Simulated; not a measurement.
**TiSi2(010) (Cmcm bulk, slab 11 Å thick): relaxation and tunnelling images**

Aim: relax TiSi2(010) (Cmcm bulk, slab 11 Å thick), then simulate its STM images at several biases.

Method: DFT PBE, scalar-relativistic, plane waves, PAW.

## Step 1: The structure to begin with

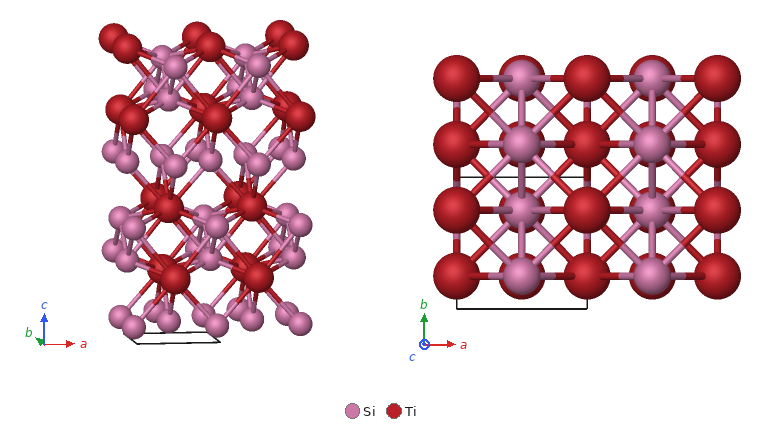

The starting structure, seen from the side (left, normal up) and from above (right) (silicon pink, titanium red; 2×2 surface cells, with atoms on the cell's edges repeated; the outline under the slab is one cell, and the vacuum is left out).

Coordinates:

```
Si Ti
1.0
     3.53021    0.00000    0.00000
     0.00000    3.56517    0.00000
     0.00000    0.00000   29.53719
Si Ti
8 4
Direct
  0.00000 0.25000 0.30470
  0.50000 0.75000 0.30499
  0.00000 0.75000 0.39260
  0.00000 0.25000 0.44593
  0.50000 0.25000 0.53354
  0.00000 0.75000 0.53383
  0.50000 0.75000 0.62144
  0.50000 0.25000 0.67476
  0.50000 0.25000 0.37207
  0.50000 0.75000 0.46646
  0.00000 0.25000 0.60091
  0.00000 0.75000 0.69530
```

Slab cut from the bulk at the bulk's listed lattice constants, lower half held.

## Step 2: Relaxing the atoms

input.yaml

```yaml
crystal:
  lattice:
    - [3.53021005, 0.0, 0.0]
    - [0.0, 3.56517397, 0.0]
    - [0.0, 0.0, 29.5371866407]
  atoms:
    - { symbol: Si, position: [0.0, 0.25, 0.3047006511] }
    - { symbol: Si, position: [0.5, 0.75, 0.3049888311] }
    - { symbol: Ti, position: [0.5, 0.25, 0.3720695707] }
    - { symbol: Si, position: [0.0, 0.75, 0.3926041106] }
    - { symbol: Si, position: [0.0, 0.25, 0.4459250903] }
    - { symbol: Ti, position: [0.5, 0.75, 0.4664596302] }
    - { symbol: Si, position: [0.5, 0.25, 0.5335403698] }
    - { symbol: Si, position: [0.0, 0.75, 0.5338285498] }
    - { symbol: Ti, position: [0.0, 0.25, 0.6009092995] }
    - { symbol: Si, position: [0.5, 0.75, 0.6214438293] }
    - { symbol: Si, position: [0.5, 0.25, 0.674764809] }
    - { symbol: Ti, position: [0.0, 0.75, 0.6952993489] }
basis:
  ecutwfc: 420.0
  fft_grid_basis: typed
kpoints:
  mp_grid: { grid: [7, 7, 1] }
hamiltonian:
  xc: pbe
  pseudopotentials: { kind: paw }
scf:
  occupations: { method: gaussian, width: 0.1 }
output:
  forces: true
  eigenvalues: true
efield:
  axis: 3
  dipole_correction: true
  ramp_width: 0.04
relax:
  adjacent_minimum: "off"
  f_tol: 0.04
  max_steps: 40
  constraints: [{ sites: [0, 1, 2, 3, 4, 5] }]
```

Launch:

```bash
$ dft run input.yaml --threads 1 --pin off --max-ram 2211MiB --backend cpu --events-out ev --progress --plain --runs-dir out
```

The log of the run:

```text
Warning: RAYON_NUM_THREADS=1 ignored (pool sized by the plan → 1); use --threads N
Engine: dft, x86_64-unknown-linux-gnu
Pseudopotentials: kind: paw
Pseudopotential: Si, paw, valence charge 4, recommended cutoff 420 eV (normal), Si.paw
Pseudopotential: Ti, paw, valence charge 12, recommended cutoff 420 eV (normal), Ti.paw
Functional definition: PBE
  parameter kappa = 0.804
  parameter beta = 0.06672455060314922
  exchange = pbe_x(kappa = kappa, mu = beta*pi^2/3)
  correlation = pbe_c(beta = beta)
Crystal: 12 atoms, lattice volume = 371.750 Å³
Basis set: ecut = 420 eV, 7231 PW (Γ), exchange–correlation on 48×48×400 points (8 copies of the dense FFT grid, shifted against one another)
Bands: 52, of which v1, the nominal top of the filled ones, is band 40 counted from 1 (39 counted from 0)
Symmetry: 4 space group operations
Space group: Pmm2 (ITA 25), of the structure as read, at distance tolerance 7.2e-5 Å
k-points: 16 of 49
Non-local potential: Si, projectors of the file, l = 0: 2, l = 1: 2, l = 2: 2
Non-local potential: Ti, projectors of the file, l = 0: 3, l = 1: 2, l = 2: 3, l = 3: 1
PAW form: soft (Blöchl's): semilocal exchange-correlation on the pseudo side does not see the compensation charge
PAW one-centre angular grid: Si, 110 points (default); XC on 64 Gauss nodes
PAW one-centre angular grid: Ti, 590 points (default); XC on 64 Gauss nodes
Initial density: superposition of atomic densities (neutral atoms: chi_scale 0, normalization atom), corrected by the library's trained network
Initial wavefunctions: pseudopotential atomic-orbital guess
Functional: x = pbe(κ = 0.804, μ = 0.2195149727645171), c = pbe(β = 0.06672455060314922)
SCF iter   1: F=—  HF=-15088.752292 eV  |F-HF|=—  |Δ(HF+E_count)|=         —  Δρ=1.53e-2  dr2=1.89e1  ethr=1.77e-3  p=0.126 e·Å  D=6.14e-2 V/Å  ΔV_dip=-1.81 eV  dr2_dipole=9.84e0  V_vac-E_F(+/−)=3.09/4.90 eV  ⟨swp⟩=10.6  Hψ=4574  notcnv=0
efield: sawtooth ramp at fractional position 0.9800 (placed from the atoms, in the widest stretch of the axis that holds none; the zero of the levels goes with the place), width 0.0400; the density the first Hamiltonian is built on has a dipole p = 0.126 e·Å; the dipole correction subtracts the counter field D = 6.14e-2 V/Å, which shifts the + side's vacuum level by -1.81 eV against the − side's; the planar-averaged density in the ramp window peaks in size at 8.3e-6 e/Å³
preconditioner: auto → LDOS  [metal: Δε(μ)=0.041 eV  Ē_g=5.883 eV  σ=0.100 eV  W_gap=0.23  n_scr=62 (ndim 8)  ℏωp=13.3 eV  f_vac=0.479  D(μ)=10.30/eV (n_scr^D=72)  β→1.0]
SCF iter   2: F=—  HF=-15088.597470 eV  |F-HF|=—  |Δ(HF+E_count)|=   1.55e-1  Δρ=2.70e-3  dr2=6.60e-2  ethr=1.77e-3  p=0.128 e·Å  D=6.25e-2 V/Å  ΔV_dip=-1.85 eV  dr2_dipole=6.41e-3  V_vac-E_F(+/−)=3.23/5.07 eV  ⟨swp⟩=2.5  Hψ=1081  notcnv=0  defer=45
SCF iter   3: F=—  HF=-15088.596221 eV  |F-HF|=—  |Δ(HF+E_count)|=   1.25e-3  Δρ=1.16e-3  dr2=1.43e-2  ethr=8.25e-5  p=0.132 e·Å  D=6.44e-2 V/Å  ΔV_dip=-1.90 eV  dr2_dipole=5.81e-4  V_vac-E_F(+/−)=3.24/5.15 eV  ⟨swp⟩=3.2  Hψ=1643  notcnv=0  defer=57
SCF iter   4: F=—  HF=-15088.595064 eV  |F-HF|=—  |Δ(HF+E_count)|=   1.16e-3  Δρ=2.56e-4  dr2=8.48e-4  ethr=1.79e-5  p=0.133 e·Å  D=6.47e-2 V/Å  ΔV_dip=-1.91 eV  dr2_dipole=2.72e-4  V_vac-E_F(+/−)=3.24/5.15 eV  ⟨swp⟩=2.2  Hψ=1157  notcnv=0  defer=38
SCF iter   5: F=—  HF=-15088.595122 eV  |F-HF|=—  |Δ(HF+E_count)|=   5.76e-5  Δρ=8.53e-5  dr2=9.44e-5  ethr=1.06e-6  p=0.133 e·Å  D=6.49e-2 V/Å  ΔV_dip=-1.92 eV  dr2_dipole=3.33e-5  V_vac-E_F(+/−)=3.23/5.15 eV  ⟨swp⟩=2.2  Hψ=1188  notcnv=0  defer=38
SCF iter   6: F=-15088.595096 eV  HF=-15088.595134 eV  |F-HF|=3.83e-5  |Δ(HF+E_count)|=   1.22e-5  Δρ=3.70e-5  dr2=2.97e-5  ethr=5.00e-8  p=0.134 e·Å  D=6.50e-2 V/Å  ΔV_dip=-1.92 eV  dr2_dipole=1.35e-5  V_vac-E_F(+/−)=3.23/5.15 eV  ⟨swp⟩=19.1  Hψ=4697  notcnv=0
SCF 1 converged in 6 iterations: F = -15088.595096 eV  dr2 = 2.97e-5
relax step   1: F+E_penalty+E_count = -15088.59509594 eV  Δ(F+E_penalty+E_count) = +0.000e0 eV  max|allowed force component| = 1.125e0 eV/Å  Δτ_max = 0.0000 Å  (6 SCF iters, dr2 threshold 4.00e-5 eV, accepted)
[... 11 lines left out ...]
relax step   2: F+E_penalty+E_count = -15088.77084972 eV  Δ(F+E_penalty+E_count) = -1.758e-1 eV  max|allowed force component| = 7.549e-1 eV/Å  Δτ_max = 0.1973 Å  (6 SCF iters, dr2 threshold 7.91e-5 eV, accepted)
[... 10 lines left out ...]
relax step   3: F+E_penalty+E_count = -15088.83433682 eV  Δ(F+E_penalty+E_count) = -6.349e-2 eV  max|allowed force component| = 4.513e-1 eV/Å  Δτ_max = 0.1772 Å  (6 SCF iters, dr2 threshold 3.56e-5 eV, accepted)
[... 10 lines left out ...]
relax step   4: F+E_penalty+E_count = -15088.85982697 eV  Δ(F+E_penalty+E_count) = -2.549e-2 eV  max|allowed force component| = 8.206e-2 eV/Å  Δτ_max = 0.1266 Å  (5 SCF iters, dr2 threshold 7.28e-5 eV, accepted)
[... 10 lines left out ...]
relax step   5: F+E_penalty+E_count = -15088.86091939 eV  Δ(F+E_penalty+E_count) = -1.092e-3 eV  max|allowed force component| = 3.446e-2 eV/Å  Δτ_max = 0.0239 Å  (7 SCF iters, accepted)
SCF converged after 7 iterations
Free energy (F): -15088.860919 eV
Harris-Foulkes:  -15088.860919 eV  (|F-HF|=6.50e-9)
Internal energy: -15088.819519 eV  (E = F + TS)
E sigma→0 (E₀):  -15088.840219 eV
Entropy (-TS):   -0.041400 eV (-3.450 meV/atom)
Fermi energy:    3.437678 eV
Dipole field:    D = 0.049267 V/Å  (p = 0.101215 e·Å, saw-weighted, corrected)
Work function:   Φ+ = 3.7034 eV   Φ− = 5.1586 eV
Levels:          The Fermi level and band energies are counted from a zero that moves with the ramp; work functions are not
--- Per-component energies (eV) ---
  E_band       = -1180.386820
  E_kinetic    = 1430.704431
  E_local      = -72245.955608  (includes V_loc(G=0)·N_el)
  E_nonlocal   = 238.581013
  E_hartree    = 35489.022315
  E_xc         = -841.322140
  E_vxc        = -875.247366  (∫ρ·V_xc dr)
  E_paw        = -8293.298565  (= ΣΔE_a)
  E_vpaw       = -705.168534  (= ΣTr[D̂ρ^β])
  E_aug_tail   = 0.000559  (compensation charges beyond the density's cutoff)
  E_efield     = 0.002493  (sawtooth field / dipole correction)
  E_vefield    = -1.326965  (∫n·V_field dr)
  E_ewald      = 29133.445983
  E_smearing   = -0.041400  (= −TS)
  E_closure    = -0.000000  (closes the sum)
  Σ components = -15088.860919   (vs F -15088.860919, Δ=0.00e0)
--- Forces (eV/Å), atoms counted from 1 ---
  atom   1  Si    -0.00000000     0.00000000    -0.49671783
  atom   2  Si    -0.00000000     0.00000000    -0.25955399
  atom   3  Ti     0.00000000     0.00000000     0.94494767
  atom   4  Si    -0.00000000     0.00000000    -0.59732440
  atom   5  Si     0.00000000     0.00000000     0.27041127
  atom   6  Ti     0.00000000     0.00000000     0.17797734
  atom   7  Si    -0.00000000     0.00000000    -0.00356212
  atom   8  Si    -0.00000000     0.00000000    -0.00271619
  atom   9  Ti    -0.00000000     0.00000000    -0.03446103
  atom  10  Si     0.00000000     0.00000000     0.01220343
  atom  11  Si     0.00000000     0.00000000     0.00789647
  atom  12  Ti    -0.00000000     0.00000000    -0.01905824
  max |Σ_I F_I| component: 4.24e-5 eV/Å
--- Band table (eV; the first three rows and the last of 16) ---
  k-point 0: bands = ["-53.2843", "-53.2352", "-53.1868", "-53.1806", "-29.7051", "-29.6083", "-29.5895", "-29.5873", "-29.5367", "-29.5001", "-29.4929", "-29.4716", "-29.4583", "-29.4579", "-29.4565", "-29.4187", "-9.1581", "-8.5344", "-7.6181", "-7.2234", "-4.3235", "-3.3751", "-0.9988", "0.3644", "0.5617", "0.6385", "0.7988", "0.8426", "0.9944", "1.4019", "1.4288", "1.4315", "1.7702", "1.8262", "1.8621", "1.9202", "2.1059", "2.4372", "3.4150", "4.0232", "4.0590", "4.2923", "4.4739", "4.4886", "4.5509", "4.6266", "4.7348", "5.0267", "5.2193", "5.5650", "5.5724", "5.7539"]
[... 3 lines left out ...]
--- Relaxed structure (5 steps of the walk, 5 accepted, 0 SCFs on fresh bases) ---
  F+E_penalty+E_count = -15088.86091939 eV   max|allowed force component| = 3.446e-2 eV/Å
  atoms:
    - { symbol: Si, position: [0.0, 0.25, 0.30470065110000005] }
    - { symbol: Si, position: [0.5, 0.75, 0.3049888311000001] }
    - { symbol: Ti, position: [0.5, 0.25, 0.3720695707000001] }
    - { symbol: Si, position: [0.0, 0.75, 0.39260411060000006] }
    - { symbol: Si, position: [0.0, 0.25, 0.44592509030000005] }
    - { symbol: Ti, position: [0.5, 0.75, 0.46645963020000003] }
    - { symbol: Si, position: [0.5, 0.25, 0.5346842300125219] }
    - { symbol: Si, position: [1.961881170603634e-18, 0.75, 0.5352365497192099] }
    - { symbol: Ti, position: [1.7164572536934873e-18, 0.25, 0.6021411639527201] }
    - { symbol: Si, position: [0.5, 0.75, 0.6264978025747905] }
    - { symbol: Si, position: [0.5, 0.25, 0.687331433511517] }
    - { symbol: Ti, position: [-5.133155436911113e-18, 0.75, 0.691615393648909] }
```

Run time: 2 min. Hardware: 1 thread of Intel Xeon Platinum 8488C (Sapphire Rapids), shared host; peak memory 0.67 GiB.

Relaxation path:

| step | energy from step 1 (eV/cell) | largest force component (eV/Å) |
| --- | --- | --- |
| 1 | 0.0000 | 1.1249 |
| 2 | -0.1758 | 0.7549 |
| 3 | -0.2392 | 0.4513 |
| 4 | -0.2647 | 0.0821 |
| 5 | -0.2658 | 0.0345 |

Step 1 is the start.

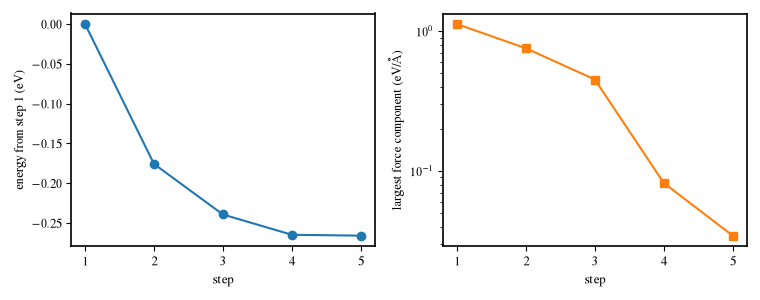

Energy and largest force along the relaxation.

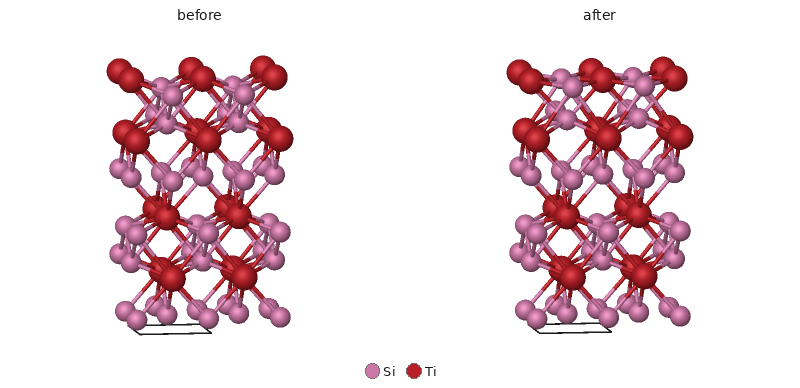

Before and after, at one scale.

A dipole layer in the vacuum cancels the field that periodic copies would set up if the slab's two faces differ.

Atoms 1, 2, 3, 4, 5, 6 (counted from 1; the input counts from 0) are held at their places.

Read from this run: work function 3.70 eV (top face), 5.16 eV (bottom face); dipole along +c 0.101 e·Å per cell.

[end of part 1 of 2]
